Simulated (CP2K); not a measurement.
# NiO2 (R-3m) in CP2K: equation of state, part 2 of 2

CP2K 2026.2. Earlier steps stand in the parts before.

### 7 Single point, PBEsol, collinear spin, ferromagnetic start, 14.88 Å³/atom (volume scaled by 0.94)

Contents of nio2_eos.inp:

```
&GLOBAL
  PROJECT nio2_eos
  RUN_TYPE ENERGY_FORCE
  PRINT_LEVEL LOW
&END GLOBAL
&FORCE_EVAL
  METHOD QS
  STRESS_TENSOR ANALYTICAL
  &DFT
    BASIS_SET_FILE_NAME BASIS_MOLOPT_UCL
    BASIS_SET_FILE_NAME BASIS_MOLOPT_UZH
    POTENTIAL_FILE_NAME GTH_POTENTIALS
    UKS T
    MULTIPLICITY 3
    WFN_RESTART_FILE_NAME previous-RESTART.kp
    &MGRID
      CUTOFF 600
      REL_CUTOFF 60
      NGRIDS 4
    &END MGRID
    &QS
      METHOD GPW
      EPS_DEFAULT 1.0E-10
    &END QS
    &KPOINTS
      SCHEME MONKHORST-PACK 11 11 11
      GAMMA_CENTERED T
      SYMMETRY T
      SYMMETRY_BACKEND SPGLIB
    &END KPOINTS
    &SCF
      SCF_GUESS RESTART
      EPS_SCF 1.0E-6
      MAX_SCF 150
      ADDED_MOS 15 17
      CHOLESKY OFF
      EPS_EIGVAL 1.0E-7
      &DIAGONALIZATION ON
        ALGORITHM STANDARD
      &END DIAGONALIZATION
      &MIXING ON
        METHOD PULAY_MIXING
        ALPHA 0.4
        BETA 1.5
        NBUFFER 6
      &END MIXING
      &SMEAR ON
        METHOD FERMI_DIRAC
        ELECTRONIC_TEMPERATURE 580.23
      &END SMEAR
    &END SCF
    &XC
      &XC_FUNCTIONAL
        &PBE
          PARAMETRIZATION PBESOL
        &END PBE
      &END XC_FUNCTIONAL
    &END XC
    &PRINT
      &KPOINTS ON
      &END KPOINTS
      &MULLIKEN ON
      &END MULLIKEN
      &MO ON
        ENERGIES T
        OCCUPATION_NUMBERS T
        &EACH
          QS_SCF 0
        &END EACH
        ADD_LAST NUMERIC
      &END MO
    &END PRINT
  &END DFT
  &SUBSYS
    &CELL
      ABC 7.0135953729 7.0135953730 7.0135953730
      ALPHA_BETA_GAMMA 22.5869878661 22.5869878658 22.5869878659
      PERIODIC XYZ
    &END CELL
    &COORD
      Ni  0.0000000000 0.0000000000 0.0000000000
      O   7.5624712785 1.5102378728 0.8951225968
      O   12.4023938008 2.4767783097 1.4679940638
    &END COORD
    &KIND Ni
      BASIS_SET TZVP-MOLOPT-SR-GTH-q18
      POTENTIAL GTH-PBE-q18
      MAGNETIZATION 1.0
    &END KIND
    &KIND O
      BASIS_SET TZVP-MOLOPT-PBE-GTH-q6
      POTENTIAL GTH-PBE-q6
      POTENTIAL_FILE_NAME POTENTIAL_UZH
    &END KIND
    &PRINT
      &ATOMIC_COORDINATES ON
      &END ATOMIC_COORDINATES
      &CELL ON
      &END CELL
    &END PRINT
  &END SUBSYS
  &PRINT
    &FORCES ON
    &END FORCES
    &STRESS_TENSOR ON
    &END STRESS_TENSOR
  &END PRINT
&END FORCE_EVAL
```

Potentials or basis: GTH_POTENTIALS Ni GTH-PBE-q18; POTENTIAL_UZH O GTH-PBE-q6; TZVP-MOLOPT-SR-GTH, TZVP-MOLOPT-PBE-GTH basis.

Run with:

```bash
> OMP_NUM_THREADS=1 cp2k.psmp -i nio2_eos.inp -o nio2_eos.out
```

nio2_eos.out:

```text

 CP2K| version string:                                       CP2K version 2026.2
 CP2K| Input file name                                              nio2_eos.inp

 GLOBAL| Force Environment number                                              1
 GLOBAL| Basis set file name                                    BASIS_MOLOPT_UCL
 GLOBAL| Potential file name                                      GTH_POTENTIALS
 GLOBAL| MM Potential file name                                     MM_POTENTIAL
 GLOBAL| Coordinate file name                                      __STD_INPUT__
 GLOBAL| Method name                                                        CP2K
 GLOBAL| Project name                                                   nio2_eos
 GLOBAL| Run type                                                   ENERGY_FORCE
 GLOBAL| FFT library                                                       FFTW3
[... 8 lines left out ...]
 GLOBAL| CPU model name                                                  UNKNOWN

 CELL| Volume [angstrom^3]:                                            44.647244
 CELL| Vector a [angstrom]:       7.014     0.000     0.000   |a| =     7.013595
[... 715 lines left out ...]

 !-----------------------------------------------------------------------------!

 ENERGY| Total FORCE_EVAL ( QS ) energy [hartree]           -201.003164770609942

 FORCES| Atomic forces [hartree/bohr]
 FORCES|   Atom     x               y               z               |f|
 FORCES|      1  2.54795308E-08  5.08803430E-09  3.01589449E-09   2.61570296E-08
 FORCES|      2  1.22602877E-02  2.44840521E-03  1.45116114E-03   1.25863105E-02
 FORCES|      3 -1.22603131E-02 -2.44841028E-03 -1.45116415E-03   1.25863365E-02
 FORCES| Sum     1.02891072E-10  2.01487464E-11  1.17005958E-11
 FORCES| Total atomic force                                       1.05496202E-10

 STRESS| Analytical stress tensor [bar]
 STRESS|                        x                   y                   z
 STRESS|      x        4.70923191860E+04  -4.80450221895E+03  -2.84770842096E+03
 STRESS|      y       -4.80450221895E+03   7.01913504087E+04  -5.68704547655E+02
 STRESS|      z       -2.84770842096E+03  -5.68704547655E+02   7.08138233278E+04
 STRESS| 1/3 Trace                                             6.26991643075E+04
 STRESS| Determinant                                           2.31838596835E+14

 STRESS| Eigenvectors and eigenvalues of the analytical stress tensor [bar]
 STRESS|                        1                   2                   3
 STRESS| Eigenvalues   4.57957844166E+04   7.11508112158E+04   7.11508972902E+04
 STRESS|      x           0.974096917642     -0.212113432192     -0.078377847151
 STRESS|      y           0.194528066347      0.962744867843     -0.187832773618
 STRESS|      z           0.115299724387      0.167720634763      0.979068824052
```

What came out:

- Free energy: -5469.5743 eV
- Pressure: 6.3 GPa
- Largest force: 0.647 eV/Å
- Net moment: 0.00 μB per cell
- Absolute moment: 0.00 μB per cell
- Mulliken charges: Ni +0.39; O -0.19 e

Caveat: Mulliken charges move with the basis; the potentials were made for another functional, which shifts forces and pressure; the basis of atomic orbitals isn't converged, which shifts pressures, moduli and gaps.

### 8 Single point, PBEsol, collinear spin, ferromagnetic start, 16.78 Å³/atom (volume scaled by 1.06)

nio2_eos.inp, as its differences from that of step 7:

```diff
@@ -75,4 +75,4 @@
     &CELL
-      ABC 7.0135953729 7.0135953730 7.0135953730
-      ALPHA_BETA_GAMMA 22.5869878661 22.5869878658 22.5869878659
+      ABC 7.3001767888 7.3001767889 7.3001767889
+      ALPHA_BETA_GAMMA 22.5869878664 22.5869878660 22.5869878661
       PERIODIC XYZ
@@ -81,4 +81,4 @@
       Ni  0.0000000000 0.0000000000 0.0000000000
-      O   7.5624712785 1.5102378728 0.8951225968
-      O   12.4023938008 2.4767783097 1.4679940638
+      O   7.8714802263 1.5719474646 0.9316980602
+      O   12.9091660605 2.5779815582 1.5279775381
     &END COORD
```

Run with:

```bash
> OMP_NUM_THREADS=1 cp2k.psmp -i nio2_eos.inp -o nio2_eos.out
```

The run converged. Its results:

| Property | Result |
| --- | --- |
| Free energy | -5469.5042 eV |
| Pressure | -8.5 GPa |
| Largest force | 0.972 eV/Å |
| Net moment | 0.00 μB per cell |
| Absolute moment | 0.00 μB per cell |
| Mulliken charges | Ni +0.42; O -0.21 e |

Caveat: Mulliken charges move with the basis; the potentials were made for another functional, which shifts forces and pressure; the basis of atomic orbitals isn't converged, which shifts pressures, moduli and gaps.

### 9 Equation of state, PBEsol, collinear spin, ferromagnetic start

Potentials or basis: GTH_POTENTIALS Ni GTH-PBE-q18; POTENTIAL_UZH O GTH-PBE-q6; TZVP-MOLOPT-SR-GTH, TZVP-MOLOPT-PBE-GTH basis.

This step only gathers the single runs of the series.

What came out:

| Item | Value |
| --- | --- |
| Equilibrium volume | 15.54 Å³/atom |
| Bulk modulus at fixed shape and positions | 132 GPa |
| Pressure derivative of the bulk modulus | 4.7 |

Energy against volume, from the lowest point:
| volume (Å³/atom) | energy (meV/atom) |
| --- | --- |
| 14.882 | 12.27 |
| 15.199 | 3.13 |
| 15.516 | 0.00 |
| 15.832 | 2.24 |
| 16.149 | 9.26 |
| 16.466 | 20.54 |
| 16.782 | 35.62 |

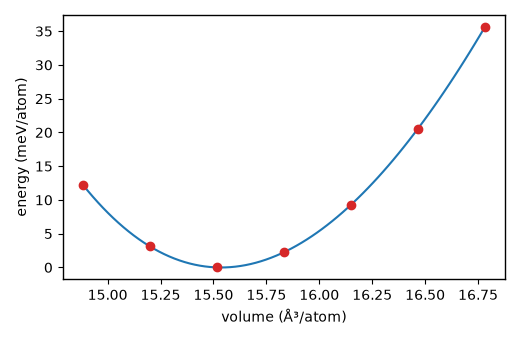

E(V) and its fit.

Caveat: the cell was scaled at fixed shape and fractional positions, which overstates the stiffness of a crystal with free parameters, most of all of layers and chains; the potentials were made for another functional, which shifts forces and pressure; the basis of atomic orbitals isn't converged, which shifts pressures, moduli and gaps.
